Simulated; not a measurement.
# Field-gradient calculation of CF$_{4}$

CF$_{4}$ (10 atoms in the cell), computed with DFT, PBE, plane-wave PAW, default files, scalar-relativistic, no spin polarisation.

The structure derives from an entry of the Crystallography Open Database. Figures and captions count atoms from 1; the log counts them from 0 in places.

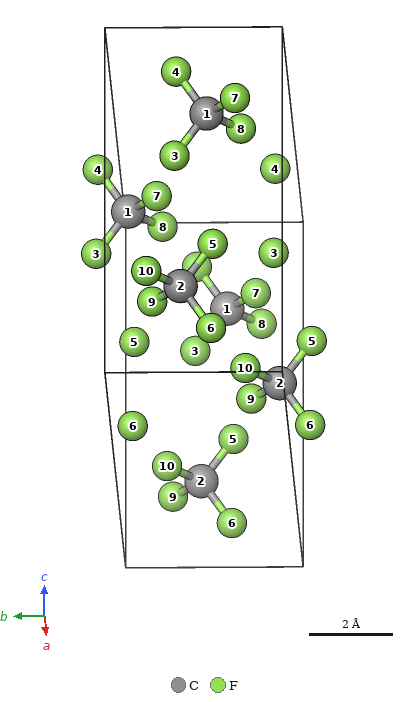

*The structure (ball-and-stick view of the cell 2 times as large as that of the calculation, set on its symmetry axes, seen at an oblique angle; bonded neighbours outside the cell are drawn too; atoms are numbered from 1 in the order of the input).*

Near neighbours in the crystal (not all of them lie inside the picture): C has 4 F at 1.32 to 1.33 Å; F has 1 C at 1.32 to 1.33 Å.

The input:
```yaml
crystal:
  lattice:
    - [4.2175, -2.16, 0.0]
    - [4.2175, 2.16, 0.0]
    - [-4.1422935033, 0.0, 7.3108928957]
  atoms:
    - { symbol: C, position: [0.573, 0.427, 0.75] }
    - { symbol: C, position: [0.427, 0.573, 0.25] }
    - { symbol: F, position: [0.358, 0.564, 0.606] }
    - { symbol: F, position: [0.436, 0.642, 0.894] }
    - { symbol: F, position: [0.642, 0.436, 0.394] }
    - { symbol: F, position: [0.564, 0.358, 0.106] }
    - { symbol: F, position: [0.608, 0.108, 0.714] }
    - { symbol: F, position: [0.892, 0.392, 0.786] }
    - { symbol: F, position: [0.392, 0.892, 0.286] }
    - { symbol: F, position: [0.108, 0.608, 0.214] }
kpoints:
  mp_grid: { grid: [7, 7, 4] }
scf:
  occupations: { method: fermi_dirac, width: 0.01 }
hamiltonian:
  xc: pbe
  pseudopotentials: { kind: paw }
output:
  forces: true
  stress: true
  populations: true
  efg: { contact_densities: true }
  write_density: true
  write_potential: true
  elf: true
  volumetric_format: npy
```

Run on 1 thread of Arm Neoverse N1, 54 GiB of memory available, shared host.

Launch command:
```bash
dft run input.yaml --threads 1 --pin off --max-ram 3072MiB --backend cpu --events-out ev --progress --plain --runs-dir out
```

Output:
```
Engine: dft, aarch64-unknown-linux-gnu
Pseudopotentials: kind: paw
Pseudopotential: C, paw, valence charge 4, recommended cutoff 420 eV (normal), C.paw
Pseudopotential: F, paw, valence charge 7, recommended cutoff 420 eV (normal), F.paw
Functional definition: PBE
  parameter kappa = 0.804
  parameter beta = 0.06672455060314922
  exchange = pbe_x(kappa = kappa, mu = beta*pi^2/3)
  correlation = pbe_c(beta = beta)
Crystal: 10 atoms, lattice volume = 133.202 Å³
Basis set: ecut = 420 eV, 2587 PW (Γ), exchange–correlation on 64×64×120 points (8 copies of the dense FFT grid, shifted against one another)
Bands: 42, of which v1, the nominal top of the filled ones, is band 32 counted from 1 (31 counted from 0)
Symmetry: 4 space group operations
Space group: C2/c (ITA 15), of the structure as read, at distance tolerance 5.1e-5 Å
k-points: 60 of 196
Non-local potential: C, projectors of the file, l = 0: 2, l = 1: 2, l = 2: 1
Non-local potential: F, projectors of the file, l = 0: 2, l = 1: 2, l = 2: 1
PAW form: soft (Blöchl's): semilocal exchange-correlation on the pseudo side does not see the compensation charge
PAW one-centre angular grid: C, 110 points (default); XC on 64 Gauss nodes
PAW one-centre angular grid: F, 110 points (default); XC on 64 Gauss nodes
Initial density: superposition of atomic densities (neutral atoms: chi_scale 0, normalization atom), corrected by the library's trained network
Initial wavefunctions: pseudopotential atomic-orbital guess
Functional: x = pbe(κ = 0.804, μ = 0.2195149727645171), c = pbe(β = 0.06672455060314922)
SCF iter   1: F=—  HF=-6965.029254 eV  |F-HF|=—  |Δ(HF+E_count)|=         —  Δρ=3.76e-3  dr2=1.06e-2  ethr=1.77e-3  ⟨swp⟩=6.0  Hψ=9775  notcnv=0  defer=9
preconditioner: auto → Resta (q_TF=auto, 2.415 Å⁻¹)  ε∞=2.5  [insulator: Δε(μ)=9.094 eV  Ē_g=20.889 eV  σ=0.010 eV  W_gap=1.00  n_scr=30 (ndim 8)  ℏωp=25.7 eV  f_vac=0.314  D(μ)=0.00/eV (n_scr^D=0)  ε∞_Penn≈2.5]
SCF iter   2: F=—  HF=-6965.030461 eV  |F-HF|=—  |Δ(HF+E_count)|=   1.21e-3  Δρ=1.53e-3  dr2=1.70e-3  ethr=1.66e-5  ⟨swp⟩=2.7  Hψ=5536  notcnv=0  defer=118
SCF iter   3: F=—  HF=-6965.031349 eV  |F-HF|=—  |Δ(HF+E_count)|=   8.88e-4  Δρ=6.67e-4  dr2=3.86e-4  ethr=2.66e-6  ⟨swp⟩=2.0  Hψ=4230  notcnv=0  defer=118
SCF iter   4: F=—  HF=-6965.031653 eV  |F-HF|=—  |Δ(HF+E_count)|=   3.04e-4  Δρ=1.12e-4  dr2=1.25e-5  ethr=6.04e-7  ⟨swp⟩=2.0  Hψ=3981  notcnv=0  defer=118
SCF iter   5: F=—  HF=-6965.031628 eV  |F-HF|=—  |Δ(HF+E_count)|=   2.52e-5  Δρ=1.99e-5  dr2=3.17e-7  ethr=1.95e-8  ⟨swp⟩=2.1  Hψ=4063  notcnv=0  defer=118
SCF iter   6: F=-6965.031628 eV  HF=-6965.031628 eV  |F-HF|=4.22e-8  |Δ(HF+E_count)|=   3.01e-7  Δρ=1.07e-5  dr2=8.57e-8  ethr=1.56e-10  ⟨swp⟩=13.9  Hψ=17821  notcnv=0
SCF 1 converged in 6 iterations: F = -6965.031628 eV  dr2 = 8.57e-8
  greatest PAW one-centre occupation: 0.935 electrons in one spin orbital (limit 2), on the F atom at site 5 (counted from 0), in its partial waves of l = 0
SCF converged after 6 iterations
Free energy (F): -6965.031628 eV
Harris-Foulkes:  -6965.031628 eV  (|F-HF|=4.22e-8)
Internal energy: -6965.031628 eV  (E = F + TS)
E sigma→0 (E₀):  -6965.031628 eV
Fermi energy:    1.801162 eV
--- Per-component energies (eV) ---
  E_band       = -686.534677
  E_kinetic    = 1828.125040
  E_local      = -6602.860523  (includes V_loc(G=0)·N_el)
  E_nonlocal   = 637.879345
  E_hartree    = 2460.069663
  E_xc         = -727.183723
  E_vxc        = -928.036601  (∫ρ·V_xc dr)
  E_paw        = -1802.537296  (= ΣΔE_a)
  E_vpaw       = -541.794158  (= ΣTr[D̂ρ^β])
  E_aug_tail   = 0.016351  (compensation charges beyond the density's cutoff)
  E_ewald      = -2758.540485
  E_smearing   = -0.000000  (= −TS)
  E_closure    = -0.000000  (closes the sum)
  Σ components = -6965.031628   (vs F -6965.031628, Δ=0.00e0)
--- Forces (eV/Å), atoms counted from 1 ---
  atom   1  C      0.00000000     0.18234153     0.00000000
  atom   2  C      0.00000000    -0.18234153     0.00000000
  atom   3  F     -0.33576316     0.51750106     0.04730033
  atom   4  F      0.33576316     0.51750106    -0.04730033
  atom   5  F      0.33576316    -0.51750106    -0.04730033
  atom   6  F     -0.33576316    -0.51750106     0.04730033
  atom   7  F     -0.49529616    -0.37401636    -0.14399128
  atom   8  F      0.49529616    -0.37401636     0.14399128
  atom   9  F      0.49529616     0.37401636     0.14399128
  atom  10  F     -0.49529616     0.37401636    -0.14399128
  max |Σ_I F_I| component: 0.00e0 eV/Å
--- Stress (GPa, compression-positive) ---
        5.277273       0.000000      -1.364447
        0.000000       3.960654       0.000000
       -1.364446       0.000000       4.867606
  P = ⅓ Tr σ = 4.7018 GPa (47.018 kbar)
--- PAW observables at the nuclei: V_zz in 10²¹ V/m², potentials from the cell's mean, atoms counted from 1 ---
  atom   1  C  V_zz =    +0.019197   η = 0.9582   by run symmetry: allowed
            electrostatic potential = -400.141280 V   contact ρ = 865.800645 e/Å³
  atom   2  C  V_zz =    +0.019197   η = 0.9582   by run symmetry: allowed
            electrostatic potential = -400.141280 V   contact ρ = 865.800645 e/Å³
  atom   3  F  V_zz =   +27.651488   η = 0.0283   by run symmetry: allowed
            electrostatic potential = -730.241953 V   contact ρ = 3129.233664 e/Å³
  atom   4  F  V_zz =   +27.651488   η = 0.0283   by run symmetry: allowed
            electrostatic potential = -730.241953 V   contact ρ = 3129.233664 e/Å³
  atom   5  F  V_zz =   +27.651488   η = 0.0283   by run symmetry: allowed
            electrostatic potential = -730.241953 V   contact ρ = 3129.233664 e/Å³
  atom   6  F  V_zz =   +27.651488   η = 0.0283   by run symmetry: allowed
            electrostatic potential = -730.241953 V   contact ρ = 3129.233664 e/Å³
  atom   7  F  V_zz =   +27.365132   η = 0.0031   by run symmetry: allowed
            electrostatic potential = -730.143992 V   contact ρ = 3129.109075 e/Å³
  atom   8  F  V_zz =   +27.365132   η = 0.0031   by run symmetry: allowed
            electrostatic potential = -730.143992 V   contact ρ = 3129.109075 e/Å³
  atom   9  F  V_zz =   +27.365132   η = 0.0031   by run symmetry: allowed
            electrostatic potential = -730.143992 V   contact ρ = 3129.109075 e/Å³
  atom  10  F  V_zz =   +27.365132   η = 0.0031   by run symmetry: allowed
            electrostatic potential = -730.143992 V   contact ρ = 3129.109075 e/Å³
--- Band table (eV; the first three rows and the last of 60) ---
  k-point 0: bands = ["-27.7173", "-27.6022", "-24.7349", "-24.6313", "-24.6103", "-24.6063", "-24.5394", "-24.4723", "-11.3462", "-11.0350", "-8.9044", "-8.8052", "-8.7819", "-8.7484", "-8.6800", "-8.6266", "-5.3875", "-5.0723", "-5.0451", "-5.0199", "-4.7711", "-4.3698", "-4.1383", "-4.1342", "-4.1282", "-3.9380", "-3.4165", "-3.4049", "-3.3395", "-3.2022", "-3.0686", "-2.8462", "6.3136", "9.1179", "9.2581", "10.0580", "10.5824", "10.5910", "10.6577", "10.6601", "11.2745", "11.9137"]
  k-point 1: bands = ["-27.7012", "-27.6199", "-24.7092", "-24.6284", "-24.6218", "-24.6078", "-24.5356", "-24.4904", "-11.3000", "-11.0797", "-8.9204", "-8.8381", "-8.7676", "-8.7210", "-8.6686", "-8.6421", "-5.3592", "-5.1652", "-5.0613", "-4.9489", "-4.7266", "-4.2793", "-4.2062", "-4.1478", "-4.0943", "-3.9759", "-3.4065", "-3.4007", "-3.3582", "-3.2502", "-3.0276", "-2.8743", "6.5567", "8.1537", "10.0403", "10.0821", "10.4165", "10.6303", "10.6783", "10.6814", "11.4459", "11.8604"]
  k-point 2: bands = ["-27.6614", "-27.6614", "-24.6558", "-24.6558", "-24.6195", "-24.6195", "-24.5207", "-24.5207", "-11.1891", "-11.1891", "-8.9051", "-8.9051", "-8.7115", "-8.7115", "-8.6679", "-8.6679", "-5.2767", "-5.2767", "-5.0240", "-5.0240", "-4.4464", "-4.4464", "-4.1907", "-4.1907", "-4.0243", "-4.0243", "-3.3872", "-3.3872", "-3.3463", "-3.3463", "-2.9453", "-2.9453", "7.2198", "7.2198", "10.1728", "10.1728", "10.5175", "10.5175", "10.6964", "10.6964", "11.7155", "11.7155"]
  k-point 59: bands = ["-27.6247", "-27.6247", "-24.6928", "-24.6928", "-24.6516", "-24.6516", "-24.5213", "-24.5213", "-11.0550", "-11.0550", "-8.7890", "-8.7890", "-8.6881", "-8.6881", "-8.6290", "-8.6290", "-5.3287", "-5.3287", "-5.2105", "-5.2105", "-4.6671", "-4.6671", "-4.2679", "-4.2679", "-4.1890", "-4.1890", "-3.2821", "-3.2821", "-3.1245", "-3.1245", "-2.9935", "-2.9935", "8.7632", "8.7632", "9.7905", "9.7905", "10.1337", "10.1337", "10.2774", "10.2774", "11.5622", "11.5622"]
--- Löwdin populations: 10 sites ---
  site symbol       q [e]
     0      C      2.8779
     1      C      2.8779
     2      F      7.2092
     3      F      7.2092
     4      F      7.2092
     5      F      7.2092
     6      F      7.2133
     7      F      7.2133
     8      F      7.2133
     9      F      7.2133
  spilling = 0.008658 (of n_electrons = 64.000000)
```

File populations.tsv:
```
# site	symbol	l	j	q
# orbitals = lowdin
# n_electrons = 64.000000
# spilling = 0.008658
0	C	0_2S	-	0.761526
0	C	1_2P	-	2.116375
1	C	0_2S	-	0.761526
1	C	1_2P	-	2.116375
2	F	0_2S	-	1.834366
2	F	1_2P	-	5.374873
3	F	0_2S	-	1.834366
3	F	1_2P	-	5.374873
4	F	0_2S	-	1.834366
4	F	1_2P	-	5.374873
5	F	0_2S	-	1.834366
5	F	1_2P	-	5.374873
6	F	0_2S	-	1.833156
6	F	1_2P	-	5.380127
7	F	0_2S	-	1.833156
7	F	1_2P	-	5.380127
8	F	0_2S	-	1.833156
8	F	1_2P	-	5.380127
9	F	0_2S	-	1.833156
9	F	1_2P	-	5.380127
```

File v_z.tsv:
```
# z_ang	v_es[eV]	v_tot[eV]
# format = dft-planar-average/11
# xc	pbe
# density_cutoff_ev	1680
# datasets	C=:simpson_from_first_knot:soft	F=:simpson_from_first_knot:soft
# lattice	4.217500000	-2.160000000	0.000000000
# lattice	4.217500000	2.160000000	0.000000000
# lattice	-4.142293503	0.000000000	7.310892896
# sites	10
# site	6	1.110779873	-0.315360000	5.483169672
# site	6	3.181926624	0.315360000	1.827723224
# site	9	1.378305137	0.444960000	4.430401095
# site	9	0.843254608	0.444960000	6.535938249
# site	9	2.914401360	-0.444960000	2.880491801
# site	9	3.449451889	-0.444960000	0.774954647
# site	9	0.062132439	-1.080000000	5.219977528
# site	9	2.159427306	-1.080000000	5.746361816
# site	9	4.230574058	1.080000000	2.090915368
# site	9	2.133279190	1.080000000	1.564531080
0.000000	6.510210e0	1.375042e0
0.140047	6.245035e0	9.253216e-1
0.280095	5.561013e0	-1.441161e-1
0.420142	4.742208e0	-1.339570e0
0.560189	3.968896e0	-2.504790e0
0.700237	3.318283e0	-3.577020e0
0.840284	2.854629e0	-4.456064e0
0.980332	2.464902e0	-5.311836e0
1.120379	1.838645e0	-6.431890e0
1.260426	1.114050e0	-7.610208e0
1.400474	3.755832e-1	-8.750970e0
1.540521	-4.540768e-1	-9.918666e0
1.680568	-1.671134e0	-1.142798e1
1.820616	-3.301350e0	-1.330272e1
1.960663	-4.577477e0	-1.474487e1
2.100710	-5.031353e0	-1.526070e1
2.240758	-4.577477e0	-1.474487e1
2.380805	-3.301350e0	-1.330272e1
2.520853	-1.671134e0	-1.142798e1
2.660900	-4.540768e-1	-9.918666e0
2.800947	3.755832e-1	-8.750970e0
2.940995	1.114050e0	-7.610208e0
3.081042	1.838645e0	-6.431890e0
3.221089	2.464902e0	-5.311836e0
3.361137	2.854629e0	-4.456064e0
3.501184	3.318283e0	-3.577020e0
3.641231	3.968896e0	-2.504790e0
3.781279	4.742208e0	-1.339570e0
3.921326	5.561013e0	-1.441161e-1
4.061374	6.245035e0	9.253216e-1
4.201421	6.510210e0	1.375042e0
4.341468	6.245035e0	9.253216e-1
4.481516	5.561013e0	-1.441161e-1
4.621563	4.742208e0	-1.339570e0
4.761610	3.968896e0	-2.504790e0
4.901658	3.318283e0	-3.577020e0
5.041705	2.854629e0	-4.456064e0
5.181752	2.464902e0	-5.311836e0
5.321800	1.838645e0	-6.431890e0
5.461847	1.114050e0	-7.610208e0
5.601895	3.755832e-1	-8.750970e0
5.741942	-4.540768e-1	-9.918666e0
5.881989	-1.671134e0	-1.142798e1
6.022037	-3.301350e0	-1.330272e1
6.162084	-4.577477e0	-1.474487e1
6.302131	-5.031353e0	-1.526070e1
6.442179	-4.577477e0	-1.474487e1
6.582226	-3.301350e0	-1.330272e1
6.722273	-1.671134e0	-1.142798e1
6.862321	-4.540768e-1	-9.918666e0
7.002368	3.755832e-1	-8.750970e0
7.142416	1.114050e0	-7.610208e0
7.282463	1.838645e0	-6.431890e0
7.422510	2.464902e0	-5.311836e0
7.562558	2.854629e0	-4.456064e0
7.702605	3.318283e0	-3.577020e0
7.842652	3.968896e0	-2.504790e0
7.982700	4.742208e0	-1.339570e0
8.122747	5.561013e0	-1.441161e-1
8.262794	6.245035e0	9.253216e-1
```

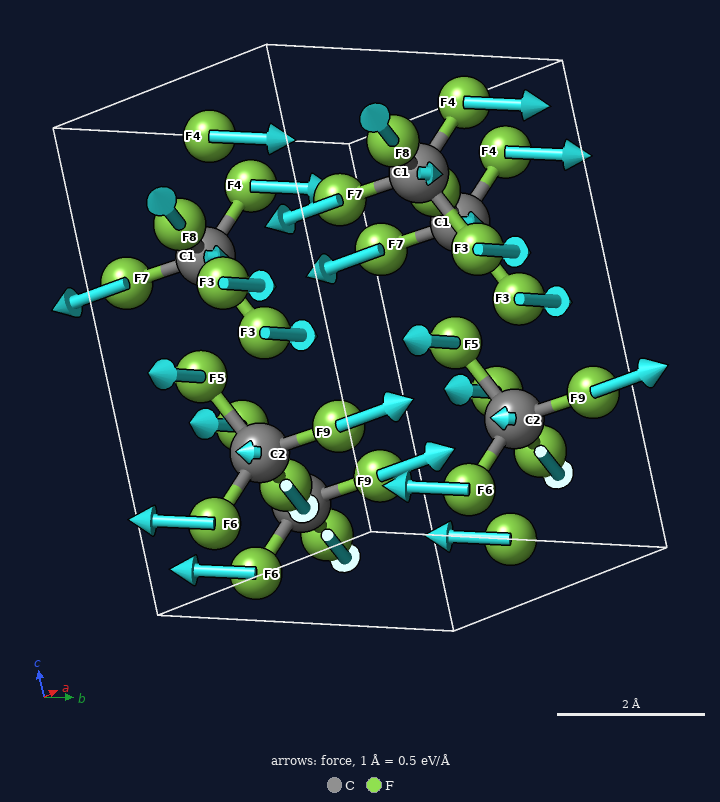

*Forces on the atoms as teal arrows (ball-and-stick view of the cell 2 times as large as that of the calculation, set on its symmetry axes, seen at an oblique angle; bonded neighbours outside the cell are drawn too; atoms are numbered from 1 in the order of the input).*

The largest act on F7, F8, F9, F10 (0.64 eV/Å); F3, F4, F5, F6 (0.62 eV/Å). The geometry is not a stationary point of this energy.

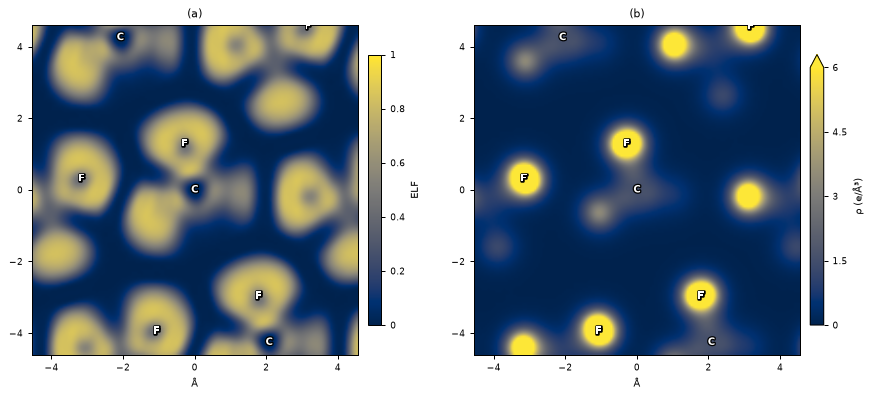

*(a) ELF; (b) valence electron density on the (110) plane of the conventional cell.*

The section cuts through C and F sites. Away from the nuclei the density in this plane falls to 0.003 e/Å³ at its lowest. In a PAW calculation such maps are meaningful between the atoms, not at the nuclei.

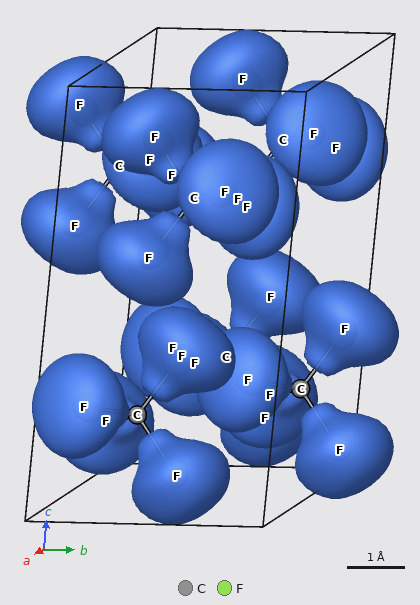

*Isosurface of the electron localisation function at 0.65 (blue), seen slightly off an axis. Core shells and regions of very low density are left out. Sticks mark near contacts. The outline is the cell set on symmetry axes.*

Along the contacts the grid gives the following. C–F (1.32 Å): the ELF peaks at about 0.85 between the atoms, which marks a polar covalent bond.

Key numbers:

| quantity | value |
| --- | --- |
| outcome | converged |
| space group (tolerance 0.01 Å) | C2/c (15) |
| electrons treated | 64 |
| free energy | −6965.0316 eV |
| Fermi energy | 1.801 eV |
| gap on the k-point mesh | 9.05 eV |
| pressure | 4.70 GPa |
| field gradient V_zz (10²¹ V/m²) | C 0.0192, C 0.0192, F 27.65, F 27.65, F 27.65, F 27.65, F 27.37, F 27.37 (the first 8 of 10 sites) |
| largest force (length of the vector) | 0.637 eV/Å |
| wall time | 51 s |
| peak memory | 0.51 GiB |
